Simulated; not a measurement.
Two G0W0 runs on La2O3 (P-3m1).

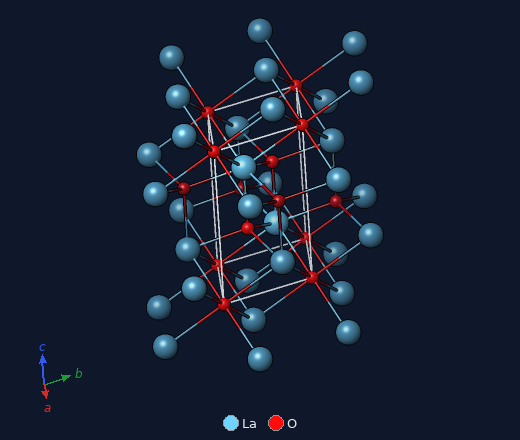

The structure (lanthanum blue, oxygen red). Some periodic images of atoms are drawn too.

```
La O
1.0
     3.93078    0.00000    0.00000
    -1.96539    3.40415    0.00000
     0.00000    0.00000    6.11195
La O
2 3
Direct
  0.66667 0.33333 0.75376
  0.33333 0.66667 0.24624
  0.66667 0.33333 0.35411
  0.33333 0.66667 0.64589
  0.00000 0.00000 0.00000
```

The cell and positions are those that the Materials Project relaxed with its own functionals (PBE, PBE+U or r2SCAN), kept fixed. Spin-orbit coupling is left out unless a run names it.

The first (start PBE, 6×6×2 mesh, 185 empty bands, screening to 300 eV, PAW set soft_1 files; 1 × NVIDIA H100 80GB HBM3 (shared by 6 runs) with 2 threads of AMD EPYC 7R13 (Zen 3), shared host) gave, on its mesh: starting gap 3.84 eV, G0W0 gap 5.34 eV, RPA ε∞ (mean) 4.57, 18 s.

The second gave: starting gap 3.84 eV, G0W0 gap 5.33 eV, RPA ε∞ (mean) 4.59, 6.3 min.

What was changed in the input? Choose among start, files, mesh, bands and cutoff, frequency model or another key.

Changed: mesh from 6×6×2 to 12×12×4 and screening cutoff (eV) from 300 to 100. The starting gap stayed, which rules out the functional and points to the GW step. Other changes could give like numbers; this is the one that was made.

Limits: not at the basis limit; f levels unsure; no spin-orbit coupling; coarse k mesh.

[Paths, hosts, dates, memory and timing lines, banners, echoed tables and standing remarks are left out of the program output.]

[Logs are printed without paths, hosts, clocks, repeated set-up lines and the standing remarks that a program may print on its own settings, such as how far it seeks lower states.]

[Runs of the session that timed out or met a known fault of the program may be left out.]

[Cells called generated may have been cut or substituted from an entry of the Crystallography Open Database or the Materials Project.]

[Hosts, paths, dates, database ids (printed as entryN), source tags and the programs' standing remarks are cut or masked in the printed files.]
